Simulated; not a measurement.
**Single-point calculation, with input and output: Mo5Si3**

- system: Mo5Si3 (P1, 16 atoms in the cell)
- method: DFT PBE, scalar-relativistic, plane waves, PAW, no spin polarisation

The structure derives from a Materials Project entry. It belongs to a series of runs on one base structure; here: last frame at 3000 K on a finer mesh. Figures and captions count atoms from 1; the log counts them from 0 in places.

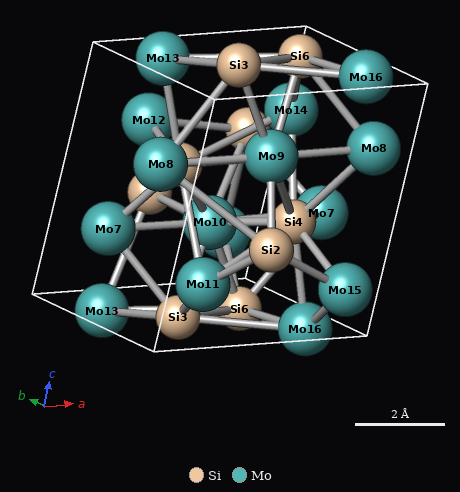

*The structure (ball-and-stick view of the cell of the calculation, set on other vectors, seen slightly off an axis; atoms are numbered from 1 in the order of the input). An atom can appear more than once, as a periodic image.*

**Input file**
```yaml
crystal:
  lattice:
    - [7.4410962215, 0.0, 0.0]
    - [-3.7205481107, 6.4441783598, 0.0]
    - [0.0, 0.0, 5.1638040329]
  atoms:
    - { symbol: Si, position: [0.3995713855, 0.4517019089, 0.734166524] }
    - { symbol: Si, position: [0.62193455, 0.0089340406, 0.5612744553] }
    - { symbol: Si, position: [0.9627595765, 0.6493408742, 0.6966924519] }
    - { symbol: Si, position: [0.6128724602, 0.6446084449, 0.2514155498] }
    - { symbol: Si, position: [0.3899156259, 0.0380191633, 0.1840063398] }
    - { symbol: Si, position: [0.9947145674, 0.468294703, 0.2958854258] }
    - { symbol: Mo, position: [0.6547246749, 0.383477719, 0.960791519] }
    - { symbol: Mo, position: [0.3196666431, 0.7219516813, 0.0041242684] }
    - { symbol: Mo, position: [0.317708494, 0.7357646058, 0.4939492803] }
    - { symbol: Mo, position: [0.6590456986, 0.3873015707, 0.4856586802] }
    - { symbol: Mo, position: [0.7896056409, 0.8254771208, 0.7301154394] }
    - { symbol: Mo, position: [0.3155570517, 0.0587194391, 0.6820081438] }
    - { symbol: Mo, position: [0.0139920993, 0.2729811395, 0.8239784539] }
    - { symbol: Mo, position: [0.250937722, 0.3041537469, 0.1716472916] }
    - { symbol: Mo, position: [0.7986896561, 0.0292756806, 0.1758459754] }
    - { symbol: Mo, position: [0.9974321955, 0.8353090312, 0.196401751] }
basis:
  ecutwfc: 420
kpoints:
  mp_grid: { grid: [6, 6, 8] }
hamiltonian:
  xc: pbe
scf:
  occupations: { method: fermi_dirac, width: 0.2585 }
output:
  forces: true
  stress: true
  eigenvalues: true
  populations: true
```

Hardware: 4 threads of Intel Xeon @ 2.70GHz, 189 GiB of memory available, shared host.

Launch command:
```bash
dft run input.yaml --threads 4 --pin off --max-ram 9216MiB --backend cpu --events-out ev --progress --plain --runs-dir out
```

**Log**
```
band count auto-derived: 105 (N_el = 164.0; filled up to band 82; 99 by the electrons, moments and atoms)
Engine: dft, x86_64-unknown-linux-gnu
Pseudopotentials: kind: paw
Pseudopotential: Si, paw, valence charge 4, recommended cutoff 420 eV (normal), Si.paw
Pseudopotential: Mo, paw, valence charge 14, recommended cutoff 420 eV (normal), Mo.paw
Functional definition: PBE
  parameter kappa = 0.804
  parameter beta = 0.06672455060314922
  exchange = pbe_x(kappa = kappa, mu = beta*pi^2/3)
  correlation = pbe_c(beta = beta)
Crystal: 16 atoms, lattice volume = 247.613 Å³
Basis set: ecut = 420 eV, 4877 PW (Γ), exchange–correlation on 100×100×72 points (8 copies of the dense FFT grid, shifted against one another)
Bands: 105, of which v1, the nominal top of the filled ones, is band 82 counted from 1 (81 counted from 0)
Symmetry: 1 space group operations
Space group: P1 (ITA 1), of the structure as read, at distance tolerance 6.3e-5 Å
k-points: 148 of 288 (time reversal used)
Non-local potential: Si, projectors of the file, l = 0: 2, l = 1: 2, l = 2: 2
Non-local potential: Mo, projectors of the file, l = 0: 3, l = 1: 2, l = 2: 2, l = 3: 1
PAW form: soft (Blöchl's): semilocal exchange-correlation on the pseudo side does not see the compensation charge
PAW one-centre angular grid: Si, 110 points (default); XC on 64 Gauss nodes
PAW one-centre angular grid: Mo, 590 points (default); XC on 64 Gauss nodes
Initial density: superposition of atomic densities (neutral atoms: chi_scale 0, normalization atom), corrected by the library's trained network
Initial wavefunctions: pseudopotential atomic-orbital guess
Functional: x = pbe(κ = 0.804, μ = 0.2195149727645171), c = pbe(β = 0.06672455060314922)
SCF iter   1: F=—  HF=-53374.329246 eV  |F-HF|=—  |Δ(HF+E_count)|=         —  Δρ=6.71e-3  dr2=1.78e-1  ethr=1.77e-3  ⟨swp⟩=5.2  Hψ=55693  notcnv=0
preconditioner: auto → Kerker (q_TF=auto, 2.547 Å⁻¹)  [metal: Δε(μ)=0.001 eV  Ē_g=5.463 eV  σ=0.259 eV  W_gap=0.00  n_scr=58 (ndim 8)  ℏωp=21.6 eV  f_vac=0.000  D(μ)=11.98/eV (n_scr^D=112)]
SCF iter   2: F=—  HF=-53374.318763 eV  |F-HF|=—  |Δ(HF+E_count)|=   1.05e-2  Δρ=3.64e-3  dr2=5.69e-2  ethr=1.09e-4  ⟨swp⟩=1.0  Hψ=17908  notcnv=0
SCF iter   3: F=—  HF=-53374.313780 eV  |F-HF|=—  |Δ(HF+E_count)|=   4.98e-3  Δρ=4.50e-4  dr2=7.61e-4  ethr=3.47e-5  ⟨swp⟩=1.0  Hψ=15544  notcnv=0
SCF iter   4: F=—  HF=-53374.313726 eV  |F-HF|=—  |Δ(HF+E_count)|=   5.38e-5  Δρ=1.25e-4  dr2=5.53e-5  ethr=4.64e-7  ⟨swp⟩=2.1  Hψ=21748  notcnv=0
SCF iter   5: F=—  HF=-53374.313678 eV  |F-HF|=—  |Δ(HF+E_count)|=   4.78e-5  Δρ=3.18e-5  dr2=4.11e-6  ethr=3.37e-8  ⟨swp⟩=2.4  Hψ=23898  notcnv=0
SCF iter   6: F=—  HF=-53374.313678 eV  |F-HF|=—  |Δ(HF+E_count)|=   5.88e-7  Δρ=7.56e-6  dr2=2.17e-7  ethr=2.51e-9  ⟨swp⟩=2.0  Hψ=21390  notcnv=0
SCF iter   7: F=-53374.313678 eV  HF=-53374.313678 eV  |F-HF|=6.69e-9  |Δ(HF+E_count)|=   1.39e-8  Δρ=1.76e-6  dr2=1.32e-8  ethr=6.10e-11  ⟨swp⟩=6.0  Hψ=55335  notcnv=0
SCF 1 converged in 7 iterations: F = -53374.313678 eV  dr2 = 1.32e-8
  greatest PAW one-centre occupation: 0.998 electrons in one spin orbital (limit 2), on the Mo atom at site 8 (counted from 0), in its partial waves of l = 0
```

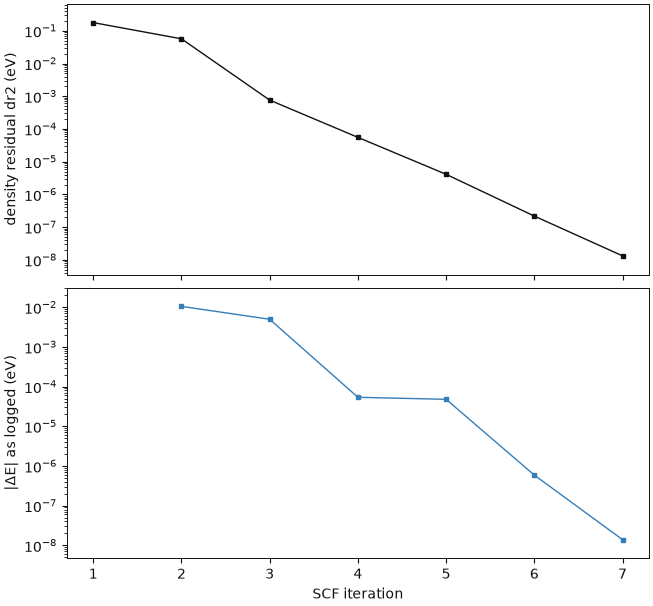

*Convergence of the self-consistent field: density residual dr2 and size of the energy change against the SCF iteration.*

The residual falls at every step.

```
SCF converged after 7 iterations
Free energy (F): -53374.313678 eV
Harris-Foulkes:  -53374.313678 eV  (|F-HF|=6.69e-9)
Internal energy: -53371.683082 eV  (E = F + TS)
E sigma→0 (E₀):  -53372.998380 eV
Entropy (-TS):   -2.630596 eV (-164.412 meV/atom)
Fermi energy:    16.774847 eV
--- Per-component energies (eV) ---
  E_band       = -872.235682
  E_kinetic    = 4684.876305
  E_local      = -10740.468482  (includes V_loc(G=0)·N_el)
  E_nonlocal   = 1592.356688
  E_hartree    = 3817.063818
  E_xc         = -2175.544074
  E_vxc        = -2583.372443  (∫ρ·V_xc dr)
  E_paw        = -35093.647156  (= ΣΔE_a)
  E_vpaw       = -1459.753239  (= ΣTr[D̂ρ^β])
  E_aug_tail   = 0.000449  (compensation charges beyond the density's cutoff)
  E_ewald      = -15456.320630
  E_smearing   = -2.630596  (= −TS)
  E_closure    = 0.000000  (closes the sum)
  Σ components = -53374.313678   (vs F -53374.313678, Δ=0.00e0)
--- Forces (eV/Å), atoms counted from 1 ---
  atom   1  Si    -0.50796461     0.82258699    -0.76629330
  atom   2  Si     0.86198638     4.64318725     3.21497734
  atom   3  Si     4.27449197     0.92111029     1.06522691
  atom   4  Si    -1.86680878     0.41464599    -0.89667049
  atom   5  Si    -0.25305560     2.52402960     0.51884930
  atom   6  Si     0.49252723    -1.36056942    -1.94564183
  atom   7  Mo     1.71221678    -0.12597861     1.96954298
  atom   8  Mo     1.28698051    -1.73314682    -1.73110699
  atom   9  Mo    -0.02847758    -4.08899562     0.15788426
  atom  10  Mo     0.06560639    -1.92095674    -1.95697325
  atom  11  Mo    -2.41415232    -0.10712757    -0.42305904
  atom  12  Mo    -2.70144492    -0.56116090     0.93239980
  atom  13  Mo    -0.84626351     0.75008753    -2.51411816
  atom  14  Mo     0.20363800    -0.22326500     2.08503219
  atom  15  Mo    -1.32008020     1.02166316    -0.14704844
  atom  16  Mo     1.04077240    -0.97611867     0.43696234
  max |Σ_I F_I| component: 3.64e-5 eV/Å
--- Stress (GPa, compression-positive) ---
        4.346014       1.689843      -1.846644
        1.689843       4.961374       0.793604
       -1.846644       0.793604       5.414596
  P = ⅓ Tr σ = 4.9073 GPa (49.073 kbar)
--- Band table (eV; the first three rows and the last of 148) ---
  k-point 0: bands = ["-44.2820", "-44.2185", "-44.2002", "-44.1732", "-44.1092", "-44.0759", "-43.9466", "-43.9207", "-43.9052", "-43.9010", "-19.1406", "-19.0666", "-18.9651", "-18.7244", "-18.6902", "-18.5922", "-18.5227", "-18.4453", "-18.4389", "-18.3803", "-18.3477", "-18.3173", "-18.2949", "-18.2556", "-18.1937", "-18.1605", "-18.1468", "-18.0947", "-18.0802", "-18.0622", "-18.0447", "-17.9925", "-17.9397", "-17.8652", "-17.8392", "-17.7740", "-17.7215", "-17.6815", "-17.4839", "-17.4472", "5.7207", "7.5233", "7.6998", "8.5702", "8.8134", "9.3662", "10.7152", "11.1868", "11.3823", "11.5640", "11.8052", "11.8386", "12.0685", "12.4917", "12.6695", "12.8250", "12.9141", "13.1523", "13.2662", "13.3811", "13.6101", "13.6594", "13.7598", "13.8731", "13.9214", "14.1751", "14.2605", "14.3685", "14.4599", "14.7141", "14.8476", "15.0309", "15.1778", "15.3456", "15.5189", "15.6882", "15.7223", "16.0486", "16.2199", "16.6587", "16.7083", "16.8222", "17.0773", "17.3559", "17.4674", "17.5096", "17.7447", "17.8522", "18.0807", "18.1447", "18.3375", "18.5468", "18.6483", "18.6944", "18.8021", "18.8951", "19.0196", "19.0592", "19.3574", "19.4537", "19.6918", "19.7876", "19.9246", "20.1099", "20.3732"]
  k-point 1: bands = ["-44.2814", "-44.2179", "-44.1959", "-44.1669", "-44.1087", "-44.0759", "-43.9462", "-43.9270", "-43.9114", "-43.9018", "-19.0928", "-19.0166", "-18.9638", "-18.7269", "-18.6895", "-18.5914", "-18.5203", "-18.4483", "-18.4333", "-18.3748", "-18.3416", "-18.3142", "-18.2916", "-18.2581", "-18.1937", "-18.1638", "-18.1510", "-18.0946", "-18.0854", "-18.0644", "-18.0417", "-17.9937", "-17.9415", "-17.8666", "-17.8415", "-17.7758", "-17.7225", "-17.6833", "-17.5408", "-17.5044", "5.8018", "7.5564", "7.7352", "8.5571", "8.8084", "9.2062", "10.8239", "11.3073", "11.3631", "11.5435", "11.7716", "11.9494", "12.1573", "12.5672", "12.6362", "12.8183", "12.9390", "13.1583", "13.2801", "13.3919", "13.5759", "13.6584", "13.7881", "13.8420", "13.8958", "14.1804", "14.2556", "14.3780", "14.4494", "14.6487", "14.8341", "15.0769", "15.1792", "15.3257", "15.5208", "15.6449", "15.7817", "16.0962", "16.1349", "16.6055", "16.7359", "16.8477", "17.0612", "17.2703", "17.4320", "17.5727", "17.6524", "17.9000", "18.0177", "18.0733", "18.2605", "18.4297", "18.5553", "18.6490", "18.7607", "18.8755", "18.9912", "19.1205", "19.4044", "19.4900", "19.6453", "19.7711", "19.8366", "20.0378", "20.3745"]
  k-point 2: bands = ["-44.2800", "-44.2169", "-44.1845", "-44.1497", "-44.1074", "-44.0760", "-43.9455", "-43.9437", "-43.9275", "-43.9037", "-18.9766", "-18.9482", "-18.8742", "-18.7300", "-18.6908", "-18.5862", "-18.5139", "-18.4520", "-18.4211", "-18.3625", "-18.3248", "-18.3059", "-18.2837", "-18.2640", "-18.1927", "-18.1735", "-18.1604", "-18.1061", "-18.0893", "-18.0684", "-18.0373", "-17.9960", "-17.9467", "-17.8727", "-17.8576", "-17.7808", "-17.7264", "-17.6911", "-17.6847", "-17.6558", "6.0301", "7.6308", "7.8230", "8.4246", "8.7546", "9.0023", "11.1000", "11.2719", "11.4025", "11.7101", "11.8621", "12.0391", "12.3452", "12.5196", "12.6494", "12.8426", "12.9241", "13.1973", "13.3916", "13.4113", "13.5056", "13.6761", "13.7464", "13.8869", "14.0484", "14.1175", "14.1979", "14.3964", "14.5002", "14.5827", "14.7542", "15.0806", "15.1580", "15.3698", "15.4831", "15.6315", "15.8094", "16.0453", "16.2622", "16.4883", "16.6954", "16.8282", "16.9989", "17.1155", "17.3585", "17.5247", "17.5921", "17.7777", "17.8804", "17.9962", "18.1162", "18.1806", "18.3853", "18.5334", "18.7365", "18.8213", "18.8811", "19.1007", "19.4002", "19.4972", "19.6190", "19.6690", "19.7491", "19.8602", "20.2849"]
  k-point 147: bands = ["-44.2773", "-44.2166", "-44.1667", "-44.1158", "-44.1076", "-44.0750", "-43.9732", "-43.9553", "-43.9431", "-43.9066", "-18.9653", "-18.7219", "-18.7101", "-18.6949", "-18.6102", "-18.4894", "-18.4684", "-18.4213", "-18.3948", "-18.3650", "-18.3385", "-18.3227", "-18.2938", "-18.2420", "-18.2022", "-18.1855", "-18.1583", "-18.1328", "-18.1216", "-18.1097", "-18.0591", "-18.0321", "-18.0041", "-17.9831", "-17.9373", "-17.8723", "-17.8001", "-17.7855", "-17.7269", "-17.6882", "6.9425", "7.4543", "7.7136", "7.9746", "8.6394", "8.7971", "11.0377", "11.2449", "11.5238", "11.6127", "11.7801", "12.2185", "12.5543", "12.6149", "12.8333", "12.9753", "13.1104", "13.2328", "13.3504", "13.6374", "13.7515", "13.8700", "14.1252", "14.1768", "14.3187", "14.3859", "14.4513", "14.6458", "14.6701", "14.9056", "14.9574", "15.0146", "15.1347", "15.3420", "15.4402", "15.5039", "15.6353", "15.8800", "15.9319", "15.9622", "16.4133", "16.4267", "16.5023", "16.6717", "16.9850", "17.1052", "17.2855", "17.3961", "17.5440", "17.6535", "17.8791", "18.1653", "18.3772", "18.4717", "18.5174", "18.7268", "18.8629", "18.9222", "19.1864", "19.3127", "19.8421", "19.9884", "20.1731", "20.3692", "20.4953"]
--- Löwdin populations: 16 sites ---
  site symbol       q [e]
     0     Si      4.0433
     1     Si      3.9148
     2     Si      3.9956
     3     Si      4.0172
     4     Si      4.0358
     5     Si      4.0646
     6     Mo     13.8719
     7     Mo     13.8666
     8     Mo     14.0155
     9     Mo     13.9991
    10     Mo     13.9524
    11     Mo     13.8118
    12     Mo     13.7768
    13     Mo     13.8204
    14     Mo     13.9002
    15     Mo     13.8094
  spilling = 0.006735 (of n_electrons = 164.000000)
```

**File populations.tsv**
```
# site	symbol	l	j	q
# orbitals = lowdin
# n_electrons = 164.000000
# spilling = 0.006735
0	Si	0_3S	-	1.215171
0	Si	1_3P	-	2.828167
1	Si	0_3S	-	1.208501
1	Si	1_3P	-	2.706299
2	Si	0_3S	-	1.177882
2	Si	1_3P	-	2.817673
3	Si	0_3S	-	1.209273
3	Si	1_3P	-	2.807923
4	Si	0_3S	-	1.170931
4	Si	1_3P	-	2.864910
5	Si	0_3S	-	1.242199
5	Si	1_3P	-	2.822392
6	Mo	0_4S	-	1.938502
6	Mo	0_5S	-	0.538944
6	Mo	1_4P	-	5.979794
6	Mo	2_4D	-	5.414687
7	Mo	0_4S	-	1.940242
7	Mo	0_5S	-	0.537371
7	Mo	1_4P	-	5.980094
7	Mo	2_4D	-	5.408862
8	Mo	0_4S	-	1.923731
8	Mo	0_5S	-	0.539114
8	Mo	1_4P	-	5.968059
8	Mo	2_4D	-	5.584621
9	Mo	0_4S	-	1.927693
9	Mo	0_5S	-	0.533571
9	Mo	1_4P	-	5.973615
9	Mo	2_4D	-	5.564252
10	Mo	0_4S	-	1.937751
10	Mo	0_5S	-	0.550973
10	Mo	1_4P	-	5.977124
10	Mo	2_4D	-	5.486537
11	Mo	0_4S	-	1.948736
11	Mo	0_5S	-	0.521069
11	Mo	1_4P	-	5.984400
11	Mo	2_4D	-	5.357596
12	Mo	0_4S	-	1.949405
12	Mo	0_5S	-	0.576976
12	Mo	1_4P	-	5.979024
12	Mo	2_4D	-	5.271372
13	Mo	0_4S	-	1.948234
13	Mo	0_5S	-	0.545175
13	Mo	1_4P	-	5.983036
13	Mo	2_4D	-	5.343906
14	Mo	0_4S	-	1.937984
14	Mo	0_5S	-	0.608619
14	Mo	1_4P	-	5.973562
14	Mo	2_4D	-	5.380075
15	Mo	0_4S	-	1.946033
15	Mo	0_5S	-	0.546605
15	Mo	1_4P	-	5.983737
15	Mo	2_4D	-	5.333026
```

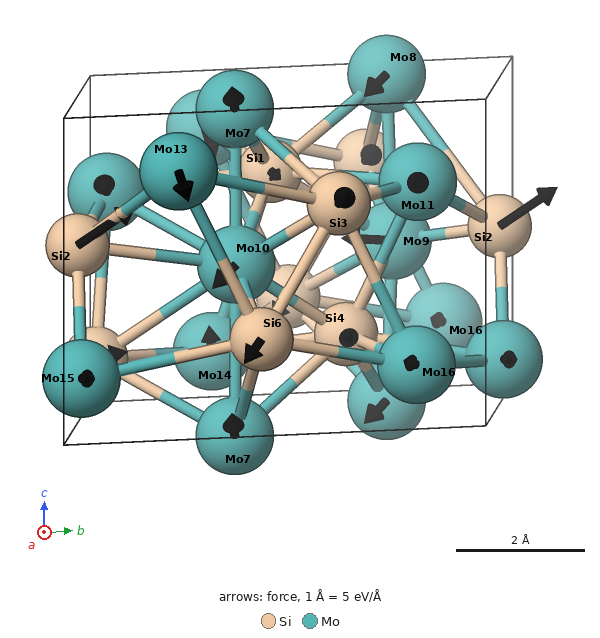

*Forces on the atoms as black arrows (ball-and-stick view of the cell of the calculation, seen at an oblique angle; atoms are numbered from 1 in the order of the input).*

The largest act on Si2 (5.71 eV/Å); Si3 (4.50 eV/Å); Mo9 (4.09 eV/Å); Mo12 (2.91 eV/Å), among others. The geometry is not a stationary point of this energy.

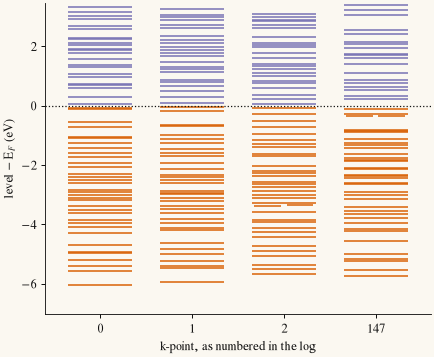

*Kohn–Sham levels near the Fermi level (dotted) at the few k-points that the log prints; levels within 0.02 eV of each other stand side by side.*

The system is metallic on the full mesh.

**Results in brief**

```tsv
quantity	value
outcome	converged
space group (tolerance 0.01 Å)	P1 (1)
electrons treated	164
free energy	−53374.3137 eV
Fermi energy	16.775 eV
gap on the k-point mesh	none (metallic)
pressure	4.91 GPa
largest force (length of the vector)	5.713 eV/Å
wall time	2 min (CPU time 7.6 min)
peak memory	2.7 GiB
```
